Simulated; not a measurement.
# ZrSiH3 (doublet): trial inputs and their diagnosis at a displaced geometry (v1)

2 inputs are run for ZrSiH3 (doublet) as typed; the log has to tell whether the result can be used and what must change.

Method: the settings change from run to run; program: unnamed code, Gaussian basis.

27 further runs of the same task are left out: 11 that didn't finish, 16 set aside as unsound or not needed.

### 1 The geometry

The geometry is a PBE0/def2-TZVP stationary point (not a proven minimum) with its atoms shifted at random (size 0.040 Å). No spin-orbit coupling is included. Elements past krypton take def2 core potentials.

5 atoms, charge 0, spin multiplicity 2.

Atoms are counted from 1 here; the program's logs count them from 0.

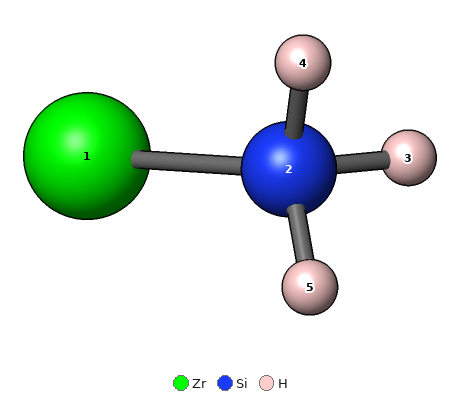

The geometry (zirconium green, silicon blue, hydrogen pink); atoms are numbered from 1 in the order of the file.

### 2 Input 1

File in.yaml:

```yaml
crystal:
  periodic: [false, false, false]
  atoms:
    - {symbol: Zr, position_ang: [0.001297, 0.003541, 0.703957]}
    - {symbol: Si, position_ang: [0.004131, -0.012602, -2.003363]}
    - {symbol: H, position_ang: [-1.371800, 0.046708, -2.525035]}
    - {symbol: H, position_ang: [0.590860, 1.178166, -2.656589]}
    - {symbol: H, position_ang: [0.548475, -1.194200, -2.708078]}
basis:
  gaussian: {orbitals: def2-SVPD}
magnetization: {spin_polarized: false, initial_magnetization: 2}
correlation: {active_space: {ras: {orbitals: [4, 2, 67], electrons: 10, max_holes: 2, max_particles: 2}, fixed_orbitals: true}}
accuracy: high
output: {forces: true}
```

Run with:

```bash
$ dft run in.yaml --threads 1 --pin off --events-out ev --progress --plain --max-ram 2393MiB
```

What it wrote:

```text
Error: a molecule whose nuclei and cores have a total charge of 29 cannot have a net charge of 0 together with 2 unpaired electrons
```

It took 0.03 s on 1 thread of Arm Neoverse V2, shared host.

Diagnosis: The run was refused. The number of unpaired electrons doesn't fit the electron count. To mend it, make charge and initial_magnetization agree.

### 3 Input 2

File in.yaml:

```yaml
crystal:
  periodic: [false, false, false]
  atoms:
    - {symbol: Zr, position_ang: [0.001297, 0.003541, 0.703957]}
    - {symbol: Si, position_ang: [0.004131, -0.012602, -2.003363]}
    - {symbol: H, position_ang: [-1.371800, 0.046708, -2.525035]}
    - {symbol: H, position_ang: [0.590860, 1.178166, -2.656589]}
    - {symbol: H, position_ang: [0.548475, -1.194200, -2.708078]}
basis:
  gaussian: {orbitals: def2-mTZVP}
magnetization: {spin_polarized: false, initial_magnetization: 1}
correlation: {active_space: {window: {electrons: 2, orbitals: 1}}}
accuracy: high
scf: {lower_state_search: full}
```

The command is unchanged.

What it wrote:

```text
Functional definition: HF
  name "HF"
  cite "Fock, Z. Phys. 61, 126 (1930) doi:10.1007/BF01340294"
  parent pbe
  exchange = exact_x
  correlation = 0
1344 factors; integrals over basis functions are off by at most 3.6e-9 eV
mean field evaluation 1: about -9168.2340 eV, gradient 2.1e1 eV
mean field evaluation 2: about -9168.3170 eV, gradient 2.1e1 eV
mean field evaluation 4: about -9171.9932 eV, gradient 3.5e0 eV
mean field evaluation 8: about -9172.1529 eV, gradient 6.4e-1 eV
mean field evaluation 16: about -9172.1822 eV, gradient 1.1e-1 eV
mean field evaluation 32: about -9172.3121 eV, gradient 9.5e-4 eV
mean field evaluation 64: about -9172.3122 eV, gradient 1.4e-2 eV
mean field evaluation 96: about -9172.1134 eV, gradient 2.2e0 eV
mean field evaluation 128: about -9172.3068 eV, gradient 4.4e-1 eV
mean field evaluation 160: about -9172.3121 eV, gradient 1.4e-2 eV
mean field evaluation 192: about -9167.6510 eV, gradient 2.1e1 eV
mean field evaluation 224: about -9171.4099 eV, gradient 5.8e-1 eV
mean field evaluation 256: about -9172.3120 eV, gradient 9.9e-3 eV
mean field evaluation 288: about -9172.1572 eV, gradient 1.0e0 eV
mean field evaluation 320: about -9172.2661 eV, gradient 5.2e-1 eV
mean field evaluation 352: about -9172.1556 eV, gradient 5.0e-1 eV
mean field evaluation 384: about -9170.9792 eV, gradient 3.2e0 eV
mean field evaluation 416: about -9172.3122 eV, gradient 1.9e-2 eV
mean field evaluation 448: about -9172.1562 eV, gradient 1.5e-2 eV
mean field evaluation 480: about -9171.2001 eV, gradient 3.4e-1 eV
mean field evaluation 512: about -9172.1715 eV, gradient 7.7e-2 eV
mean field evaluation 544: about -9171.9346 eV, gradient 1.3e0 eV
mean field evaluation 576: about -9172.3160 eV, gradient 9.3e-3 eV
mean field evaluation 608: about -9172.2230 eV, gradient 9.5e-1 eV
mean field -9172.31208468 eV, -337.0762518956 hartree, gradient 2.3e-8 eV, S^2 0.750000; 20 other end points of the search recorded, 0 dependent functions left out
reference -9172.31208468 eV, -337.0762518956 hartree; 15, 14 occupied and 49, 50 virtual orbitals, 1344 factors
Error: 2 electrons in 1 orbitals form no window around the highest filled level of the reference
```

Run time: 23 s. Hardware: 1 thread of Arm Neoverse V2, shared host.

Diagnosis: The run stopped with an error. The active window can't be built from these electrons and orbitals. To mend it, choose counts that fit the spin, the electrons and the basis.

### 4 Summary

| input | level | ended | cause | time |
| --- | --- | --- | --- | --- |
| 1 | CISD/def2-SVPD | refused | the number of unpaired electrons doesn't fit the electron count | 0.03 s |
| 2 | CASSCF(2,1)/def2-mTZVP | stopped by an error | the active window can't be built from these electrons and orbitals | 23 s |

1 refused, 1 stopped by an error.
